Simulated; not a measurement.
# K on the Mg site in MgF₂: how the atoms around it move

K on the Mg site in MgF₂, a crystal with space group P4₂/mnm: charge state +1, in a supercell of 72 atoms whose total spin moment was set to 2 μB. The atoms were relaxed with PBEsol.

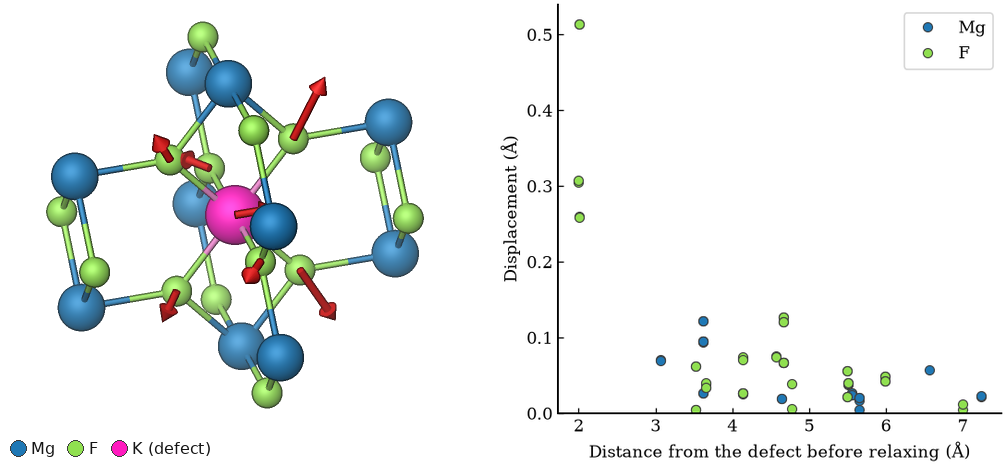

Left: the surroundings of the defect before relaxing, with arrows 3 times as long as the displacements. Right: how far each other atom moves.

The nearest neighbours of the K atom are six F. Their distance from it grows from 2.00 to 2.36 Å on average. They don't all do so alike: afterwards they lie between 2.29 and 2.45 Å away. K itself leaves the site's centre by 0.29 Å. The largest displacement of another atom is 0.51 Å; beyond 4.6 Å, half the shortest distance between a defect and its periodic image, no atom moves by more than 0.13 Å.

Cost of the run (relaxation of atoms, PBEsol, spin-polarised, KMg23F48, 72 atoms, charge +1, k-mesh 1×1×1, cutoff 420 eV): 15 min of wall time on 4 threads of AMD EPYC 7R13 (Zen 3), shared host.
